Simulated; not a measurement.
## Molecular dynamics, with input and output: WC (part 1 of 3)

System: WC (slab, 16 atoms in the cell).
Method: DFT PBEsol, scalar-relativistic, plane waves, PAW, PAW set soft_1, no spin polarisation.

The structure derives from an entry of the Crystallography Open Database. The input holds or restrains some coordinates. It belongs to a series of runs on one base structure; here: dynamics from the start. Figures and captions count atoms from 1; the log counts them from 0 in places.

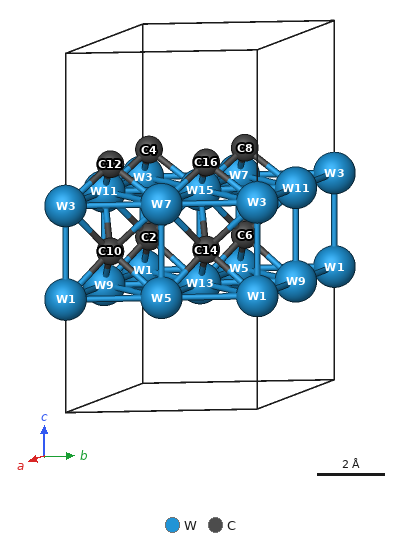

Figure 1. The starting structure (ball-and-stick view of the cell of the calculation, with the vacuum cut short, seen slightly off an axis; atoms are numbered from 1 in the order of the input). An atom can appear more than once, as a periodic image. Near neighbours in the periodic cell (some may lie outside the picture): W has 3 C at 2.12 Å and 7 W at 2.85 to 2.90 Å; C has 6 W at 2.12 to 2.28 Å; W has 6 C at 2.01 to 2.28 Å and 7 W at 2.85 to 2.90 Å; C has 3 W at 2.01 Å.

## The input
```yaml
accuracy: low
crystal:
  lattice:
    - [5.79968, 0.0, 0.0]
    - [-2.89984, 5.02267, 0.0]
    - [0.0, 0.0, 15.256295]
  atoms:
    - { symbol: W, position: [0.0, 0.0, 0.0655467] }
    - { symbol: C, position: [0.33333333, 0.16666667, 0.15074949] }
    - { symbol: W, position: [0.0, 0.0, 0.25248731] }
    - { symbol: C, position: [0.33333333, 0.16666667, 0.32500625] }
    - { symbol: W, position: [1.0e-08, 0.50000001, 0.0655467] }
    - { symbol: C, position: [0.33333334, 0.66666668, 0.15074949] }
    - { symbol: W, position: [1.0e-08, 0.50000001, 0.25248731] }
    - { symbol: C, position: [0.33333334, 0.66666668, 0.32500625] }
    - { symbol: W, position: [0.49999999, 0.0, 0.0655467] }
    - { symbol: C, position: [0.83333332, 0.16666667, 0.15074949] }
    - { symbol: W, position: [0.49999999, 0.0, 0.25248731] }
    - { symbol: C, position: [0.83333332, 0.16666667, 0.32500625] }
    - { symbol: W, position: [0.5, 0.50000001, 0.0655467] }
    - { symbol: C, position: [0.83333333, 0.66666668, 0.15074949] }
    - { symbol: W, position: [0.5, 0.50000001, 0.25248731] }
    - { symbol: C, position: [0.83333333, 0.66666668, 0.32500625] }
basis:
  ecutwfc: 420.0
kpoints:
  mp_grid: { grid: [2, 2, 1] }
hamiltonian:
  xc: pbesol
  pseudopotentials: { kind: paw, paw: { folder: soft_1 } }
scf:
  occupations: { method: fermi_dirac, width: 0.05 }
  lower_state_search: "off"
md:
  timestep: 1
  n_steps: 180
  ensemble: nve
  temperature: 2400.0
  initial_velocities: maxwell_boltzmann
  seed: 490574
  constraints: [{ sites: [0, 4, 8, 12] }]
```

Hardware: 1 thread of Intel Xeon (Granite Rapids), 32 GiB of memory available, shared host.

Command:
```bash
dft run input.yaml --threads 1 --pin off --max-ram 3072MiB --backend cpu --events-out ev --progress --plain --runs-dir out
```

## The program's output
```
Warning: md: disabling space-group detection — thermal motion breaks the input geometry's symmetry, so no spatial operation reduces the k-mesh or symmetrises the density; time reversal is kept, so that k and −k are solved as one point where they differ and the mesh holds both, and exact exchange and, on two spinor components, a DFT+U term hold to it where the run has them: on two components no moment then forms, and a state that bears one, which a typed moment (crystal.atoms[].spin; refused beside efield: under a hybrid functional) reaches, can lie lower, under hf by electronvolts; crystal.symmetry.detect: false (a key that needs symmetry detection or time reversal refuses this as the deck is read) with time_reversal: false beside it drops time reversal too
Warning: [file] the record states the generating functional pbe (its physics header spells it `PBE`), which answers neither for hamiltonian.xc's functional nor for the pbesol family's — results may be inconsistent (PPs are generated against a specific XC)
Warning: [file] the record states the generating functional pbe (its physics header spells it `PBE`), which answers neither for hamiltonian.xc's functional nor for the pbesol family's — results may be inconsistent (PPs are generated against a specific XC)
Engine: dft, x86_64-unknown-linux-gnu
Pseudopotentials: kind: paw
Pseudopotential: W, paw, valence charge 14, recommended cutoff 420 eV (normal), [file]
Pseudopotential: C, paw, valence charge 4, recommended cutoff 420 eV (normal), [file]
Functional definition: PBEsol
  exchange = pbesol_x
  correlation = pbesol_c
Crystal: 16 atoms, lattice volume = 444.414 Å³
Basis set: ecut = 420 eV, 8763 PW (Γ), exchange–correlation on 80×80×216 points (8 copies of the dense FFT grid, shifted against one another)
Bands: 88, of which v1, the nominal top of the filled ones, is band 72 counted from 1 (71 counted from 0)
Symmetry: 1 space group operations
k-points: 4
Non-local potential: W, projectors of the file, l = 0: 3, l = 1: 2, l = 2: 2, l = 3: 1
Non-local potential: C, projectors of the file, l = 0: 2, l = 1: 2, l = 2: 1
PAW form: soft (Blöchl's): semilocal exchange-correlation on the pseudo side does not see the compensation charge
PAW frozen core: W, regenerated for the run's functional, and the local potential with it (the file was generated under x = pbe(κ = 0.804, μ = 0.2195149727645171), c = pbe(β = 0.06672455060314922))
PAW frozen core: C, regenerated for the run's functional, and the local potential with it (the file was generated under x = pbe(κ = 0.804, μ = 0.2195149727645171), c = pbe(β = 0.06672455060314922))
PAW one-centre angular grid: W, 590 points (default); XC on 64 Gauss nodes
PAW one-centre angular grid: C, 110 points (default); XC on 64 Gauss nodes
Initial density: superposition of atomic densities (neutral atoms: chi_scale 0, normalization atom)
Initial wavefunctions: pseudopotential atomic-orbital guess
Functional: x = pbesol(κ = 0.804, μ = 0.12345679012345678), c = pbesol(β = 0.046)
SCF iter   1: F=—  HF=-84034.195999 eV  |F-HF|=—  |Δ(HF+E_count)|=         —  Δρ=8.79e-2  dr2=1.06e2  ethr=3.10e-3  ⟨swp⟩=8.8  Hψ=1651  notcnv=0  defer=6
preconditioner: auto → LDOS  [insulator: Δε(μ)=0.482 eV  Ē_g=7.981 eV  σ=0.050 eV  W_gap=0.83  n_scr=82 (ndim 8)  ℏωp=15.8 eV  f_vac=0.500  D(μ)=8.36/eV (n_scr^D=50)  ε∞_Penn≈4.9  β→1.0]
SCF iter   2: F=—  HF=-84034.717872 eV  |F-HF|=—  |Δ(HF+E_count)|=   5.22e-1  Δρ=1.02e-1  dr2=8.12e1  ethr=3.10e-3  ⟨swp⟩=4.2  Hψ=981  notcnv=0  defer=27
SCF iter   3: F=—  HF=-84019.975778 eV  |F-HF|=—  |Δ(HF+E_count)|=    1.47e1  Δρ=1.66e-2  dr2=2.77e0  ethr=3.10e-3  ⟨swp⟩=4.0  Hψ=935  notcnv=0  defer=12
SCF iter   4: F=—  HF=-84019.711520 eV  |F-HF|=—  |Δ(HF+E_count)|=   2.64e-1  Δρ=6.66e-3  dr2=1.28e0  ethr=1.92e-3  ⟨swp⟩=2.0  Hψ=566  notcnv=0  defer=12
SCF iter   5: F=—  HF=-84019.662879 eV  |F-HF|=—  |Δ(HF+E_count)|=   4.86e-2  Δρ=2.95e-3  dr2=1.13e-1  ethr=8.86e-4  ⟨swp⟩=2.0  Hψ=458  notcnv=0  defer=12
SCF iter   6: F=—  HF=-84019.652232 eV  |F-HF|=—  |Δ(HF+E_count)|=   1.06e-2  Δρ=1.29e-3  dr2=3.07e-2  ethr=7.85e-5  ⟨swp⟩=2.0  Hψ=523  notcnv=0  defer=12
SCF iter   7: F=—  HF=-84019.651148 eV  |F-HF|=—  |Δ(HF+E_count)|=   1.08e-3  Δρ=7.15e-4  dr2=7.00e-3  ethr=2.13e-5  ⟨swp⟩=2.0  Hψ=365  notcnv=0  defer=12
SCF iter   8: F=—  HF=-84019.650970 eV  |F-HF|=—  |Δ(HF+E_count)|=   1.78e-4  Δρ=1.79e-4  dr2=7.20e-4  ethr=4.86e-6  ⟨swp⟩=2.0  Hψ=501  notcnv=0  defer=12
SCF iter   9: F=—  HF=-84019.650993 eV  |F-HF|=—  |Δ(HF+E_count)|=   2.25e-5  Δρ=7.01e-5  dr2=3.86e-5  ethr=5.00e-7  ⟨swp⟩=2.0  Hψ=447  notcnv=0  defer=12
SCF iter  10: F=—  HF=-84019.650949 eV  |F-HF|=—  |Δ(HF+E_count)|=   4.43e-5  Δρ=1.55e-5  dr2=1.37e-6  ethr=2.68e-8  ⟨swp⟩=3.0  Hψ=533  notcnv=0  defer=12
SCF iter  11: F=—  HF=-84019.651358 eV  |F-HF|=—  |Δ(HF+E_count)|=   4.10e-4  Δρ=6.29e-6  dr2=2.01e-7  ethr=9.52e-10  ⟨swp⟩=3.2  Hψ=789  notcnv=0  defer=12
SCF iter  12: F=—  HF=-84019.651358 eV  |F-HF|=—  |Δ(HF+E_count)|=   2.22e-8  Δρ=2.51e-6  dr2=7.48e-8  ethr=1.40e-10  ⟨swp⟩=2.2  Hψ=544  notcnv=0  defer=12
SCF iter  13: F=-84019.651358 eV  HF=-84019.651358 eV  |F-HF|=3.35e-9  |Δ(HF+E_count)|=   6.10e-9  Δρ=7.15e-7  dr2=4.68e-9  ethr=1.11e-11  ⟨swp⟩=3.2  Hψ=1357  notcnv=0
SCF 1 converged in 13 iterations: F = -84019.651358 eV  dr2 = 4.68e-9
  greatest PAW one-centre occupation: 0.999 electrons in one spin orbital (limit 2), on the W atom at site 2 (counted from 0), in its partial waves of l = 0
md step     0: t =     0.00 fs  T =  2400.0 K  F+E_penalty+E_count = -84019.65135823 eV  E_kin = 3.722688 eV  conserved = -84015.92867026 eV  (13 SCF iters)
Initial density: handed on by an earlier stage of this run
Initial wavefunctions: those handed on with the density
iter 1 solved again at ethr=3.74e-5 eV; its pass at ethr=3.10e-3 eV (dr2=5.38e-2 eV) is discarded
SCF iter   1: F=—  HF=-84019.621706 eV  |F-HF|=—  |Δ(HF+E_count)|=         —  Δρ=2.81e-3  dr2=5.77e-2  ethr=3.74e-5  ⟨swp⟩=5.0  Hψ=1578  notcnv=0
preconditioner: auto → LDOS  [metal: Δε(μ)=0.035 eV  Ē_g=6.869 eV  σ=0.050 eV  W_gap=0.17  n_scr=82 (ndim 8)  ℏωp=15.8 eV  f_vac=0.514  D(μ)=21.13/eV (n_scr^D=188)  β→1.0]
SCF iter   2: F=—  HF=-84019.613196 eV  |F-HF|=—  |Δ(HF+E_count)|=   8.51e-3  Δρ=1.83e-3  dr2=2.12e-2  ethr=3.74e-5  ⟨swp⟩=2.0  Hψ=587  notcnv=0
SCF iter   3: F=—  HF=-84019.607712 eV  |F-HF|=—  |Δ(HF+E_count)|=   5.48e-3  Δρ=4.15e-4  dr2=1.78e-3  ethr=1.47e-5  ⟨swp⟩=2.0  Hψ=595  notcnv=0
SCF iter   4: F=—  HF=-84019.607482 eV  |F-HF|=—  |Δ(HF+E_count)|=   2.30e-4  Δρ=1.98e-4  dr2=4.39e-4  ethr=1.24e-6  ⟨swp⟩=3.2  Hψ=732  notcnv=0
SCF iter   5: F=—  HF=-84019.607453 eV  |F-HF|=—  |Δ(HF+E_count)|=   2.93e-5  Δρ=9.42e-5  dr2=7.47e-5  ethr=3.05e-7  ⟨swp⟩=2.0  Hψ=436  notcnv=0
SCF iter   6: F=—  HF=-84019.607439 eV  |F-HF|=—  |Δ(HF+E_count)|=   1.32e-5  Δρ=4.60e-5  dr2=2.07e-5  ethr=5.19e-8  ⟨swp⟩=2.0  Hψ=466  notcnv=0
SCF iter   7: F=—  HF=-84019.607449 eV  |F-HF|=—  |Δ(HF+E_count)|=   9.62e-6  Δρ=2.63e-5  dr2=7.46e-6  ethr=1.44e-8  ⟨swp⟩=2.0  Hψ=468  notcnv=0
SCF iter   8: F=—  HF=-84019.607838 eV  |F-HF|=—  |Δ(HF+E_count)|=   3.89e-4  Δρ=1.30e-5  dr2=1.83e-6  ethr=5.18e-9  ⟨swp⟩=2.0  Hψ=400  notcnv=0
SCF iter   9: F=—  HF=-84019.607838 eV  |F-HF|=—  |Δ(HF+E_count)|=   9.79e-8  Δρ=5.15e-6  dr2=2.44e-7  ethr=1.27e-9  ⟨swp⟩=2.0  Hψ=481  notcnv=0
SCF iter  10: F=—  HF=-84019.607838 eV  |F-HF|=—  |Δ(HF+E_count)|=   7.26e-8  Δρ=2.38e-6  dr2=7.29e-8  ethr=1.69e-10  ⟨swp⟩=2.0  Hψ=523  notcnv=0
SCF iter  11: F=-84019.607838 eV  HF=-84019.607838 eV  |F-HF|=1.19e-8  |Δ(HF+E_count)|=   4.63e-9  Δρ=1.04e-6  dr2=1.39e-8  ethr=1.11e-11  ⟨swp⟩=3.8  Hψ=1388  notcnv=0
SCF 2 converged in 11 iterations: F = -84019.607838 eV  dr2 = 1.39e-8
  greatest PAW one-centre occupation: 0.999 electrons in one spin orbital (limit 2), on the W atom at site 6 (counted from 0), in its partial waves of l = 0
[...]
md step     1: t =     1.00 fs  T =  2372.1 K  F+E_penalty+E_count = -84019.60783759 eV  E_kin = 3.679376 eV  conserved = -84015.92846153 eV  (11 SCF iters)
[... from here on the SCF iterations and repeated set-up lines of each step are left out, up to the last step ...]
md step     2: t =     2.00 fs  T =  2290.3 K  F+E_penalty+E_count = -84019.48069832 eV  E_kin = 3.552600 eV  conserved = -84015.92809825 eV  (11 SCF iters)
md step     3: t =     3.00 fs  T =  2158.8 K  F+E_penalty+E_count = -84019.27607397 eV  E_kin = 3.348535 eV  conserved = -84015.92753895 eV  (11 SCF iters)
md step     4: t =     4.00 fs  T =  1983.6 K  F+E_penalty+E_count = -84019.00354749 eV  E_kin = 3.076825 eV  conserved = -84015.92672288 eV  (10 SCF iters)
md step     5: t =     5.00 fs  T =  1773.6 K  F+E_penalty+E_count = -84018.67671505 eV  E_kin = 2.751066 eV  conserved = -84015.92564868 eV  (7 SCF iters)
md step     6: t =     6.00 fs  T =  1540.0 K  F+E_penalty+E_count = -84018.31305717 eV  E_kin = 2.388675 eV  conserved = -84015.92438241 eV  (5 SCF iters)
md step     7: t =     7.00 fs  T =  1295.8 K  F+E_penalty+E_count = -84017.93297147 eV  E_kin = 2.009956 eV  conserved = -84015.92301501 eV  (5 SCF iters)
md step     8: t =     8.00 fs  T =  1055.2 K  F+E_penalty+E_count = -84017.55839242 eV  E_kin = 1.636749 eV  conserved = -84015.92164385 eV  (4 SCF iters)
md step     9: t =     9.00 fs  T =   832.2 K  F+E_penalty+E_count = -84017.21127931 eV  E_kin = 1.290912 eV  conserved = -84015.92036715 eV  (4 SCF iters)
md step    10: t =    10.00 fs  T =   640.0 K  F+E_penalty+E_count = -84016.91202771 eV  E_kin = 0.992742 eV  conserved = -84015.91928586 eV  (7 SCF iters)
md step    11: t =    11.00 fs  T =   489.5 K  F+E_penalty+E_count = -84016.67784755 eV  E_kin = 0.759349 eV  conserved = -84015.91849820 eV  (4 SCF iters)
md step    12: t =    12.00 fs  T =   388.9 K  F+E_penalty+E_count = -84016.52125462 eV  E_kin = 0.603177 eV  conserved = -84015.91807768 eV  (4 SCF iters)
md step    13: t =    13.00 fs  T =   342.2 K  F+E_penalty+E_count = -84016.44892784 eV  E_kin = 0.530868 eV  conserved = -84015.91805948 eV  (4 SCF iters)
md step    14: t =    14.00 fs  T =   349.9 K  F+E_penalty+E_count = -84016.46116534 eV  E_kin = 0.542733 eV  conserved = -84015.91843247 eV  (3 SCF iters)
md step    15: t =    15.00 fs  T =   408.0 K  F+E_penalty+E_count = -84016.55205431 eV  E_kin = 0.632914 eV  conserved = -84015.91914059 eV  (3 SCF iters)
md step    16: t =    16.00 fs  T =   509.5 K  F+E_penalty+E_count = -84016.71032936 eV  E_kin = 0.790236 eV  conserved = -84015.92009319 eV  (3 SCF iters)
md step    17: t =    17.00 fs  T =   644.4 K  F+E_penalty+E_count = -84016.92076937 eV  E_kin = 0.999590 eV  conserved = -84015.92117959 eV  (3 SCF iters)
md step    18: t =    18.00 fs  T =   801.8 K  F+E_penalty+E_count = -84017.16589884 eV  E_kin = 1.243611 eV  conserved = -84015.92228781 eV  (3 SCF iters)
md step    19: t =    19.00 fs  T =   969.9 K  F+E_penalty+E_count = -84017.42772749 eV  E_kin = 1.504405 eV  conserved = -84015.92332245 eV  (4 SCF iters)
md step    20: t =    20.00 fs  T =  1137.9 K  F+E_penalty+E_count = -84017.68927454 eV  E_kin = 1.765059 eV  conserved = -84015.92421556 eV  (8 SCF iters)
md step    21: t =    21.00 fs  T =  1296.3 K  F+E_penalty+E_count = -84017.93568724 eV  E_kin = 2.010758 eV  conserved = -84015.92492915 eV  (4 SCF iters)
md step    22: t =    22.00 fs  T =  1437.3 K  F+E_penalty+E_count = -84018.15488301 eV  E_kin = 2.229430 eV  conserved = -84015.92545295 eV  (4 SCF iters)
md step    23: t =    23.00 fs  T =  1555.0 K  F+E_penalty+E_count = -84018.33780443 eV  E_kin = 2.412017 eV  conserved = -84015.92578789 eV  (5 SCF iters)
md step    24: t =    24.00 fs  T =  1645.6 K  F+E_penalty+E_count = -84018.47846476 eV  E_kin = 2.552526 eV  conserved = -84015.92593869 eV  (5 SCF iters)
md step    25: t =    25.00 fs  T =  1707.1 K  F+E_penalty+E_count = -84018.57385467 eV  E_kin = 2.647929 eV  conserved = -84015.92592531 eV  (5 SCF iters)
md step    26: t =    26.00 fs  T =  1739.3 K  F+E_penalty+E_count = -84018.62363678 eV  E_kin = 2.697853 eV  conserved = -84015.92578382 eV  (4 SCF iters)
md step    27: t =    27.00 fs  T =  1743.3 K  F+E_penalty+E_count = -84018.62962458 eV  E_kin = 2.704070 eV  conserved = -84015.92555416 eV  (4 SCF iters)
md step    28: t =    28.00 fs  T =  1721.3 K  F+E_penalty+E_count = -84018.59519008 eV  E_kin = 2.669920 eV  conserved = -84015.92527026 eV  (6 SCF iters)
md step    29: t =    29.00 fs  T =  1676.1 K  F+E_penalty+E_count = -84018.52475203 eV  E_kin = 2.599796 eV  conserved = -84015.92495621 eV  (5 SCF iters)
md step    30: t =    30.00 fs  T =  1610.9 K  F+E_penalty+E_count = -84018.42340315 eV  E_kin = 2.498775 eV  conserved = -84015.92462768 eV  (10 SCF iters)
md step    31: t =    31.00 fs  T =  1529.4 K  F+E_penalty+E_count = -84018.29665315 eV  E_kin = 2.372357 eV  conserved = -84015.92429649 eV  (6 SCF iters)
md step    32: t =    32.00 fs  T =  1435.3 K  F+E_penalty+E_count = -84018.15025490 eV  E_kin = 2.226288 eV  conserved = -84015.92396726 eV  (4 SCF iters)
md step    33: t =    33.00 fs  T =  1332.3 K  F+E_penalty+E_count = -84017.99013092 eV  E_kin = 2.066498 eV  conserved = -84015.92363244 eV  (4 SCF iters)
md step    34: t =    34.00 fs  T =  1224.4 K  F+E_penalty+E_count = -84017.82244650 eV  E_kin = 1.899173 eV  conserved = -84015.92327303 eV  (4 SCF iters)
md step    35: t =    35.00 fs  T =  1115.9 K  F+E_penalty+E_count = -84017.65381402 eV  E_kin = 1.730944 eV  conserved = -84015.92286993 eV  (5 SCF iters)
md step    36: t =    36.00 fs  T =  1011.6 K  F+E_penalty+E_count = -84017.49148634 eV  E_kin = 1.569067 eV  conserved = -84015.92241950 eV  (4 SCF iters)
md step    37: t =    37.00 fs  T =   916.4 K  F+E_penalty+E_count = -84017.34333635 eV  E_kin = 1.421396 eV  conserved = -84015.92194022 eV  (4 SCF iters)
md step    38: t =    38.00 fs  T =   835.6 K  F+E_penalty+E_count = -84017.21751263 eV  E_kin = 1.296041 eV  conserved = -84015.92147210 eV  (4 SCF iters)
md step    39: t =    39.00 fs  T =   774.1 K  F+E_penalty+E_count = -84017.12180428 eV  E_kin = 1.200735 eV  conserved = -84015.92106957 eV  (4 SCF iters)
```

Timing: the PBEsol dynamics run behind this (16 atoms in its input) took 9.9 min of wall time on one thread of Intel Xeon 6975P-C (Granite Rapids). The machine was shared, so the time is rough. The program was a development build.
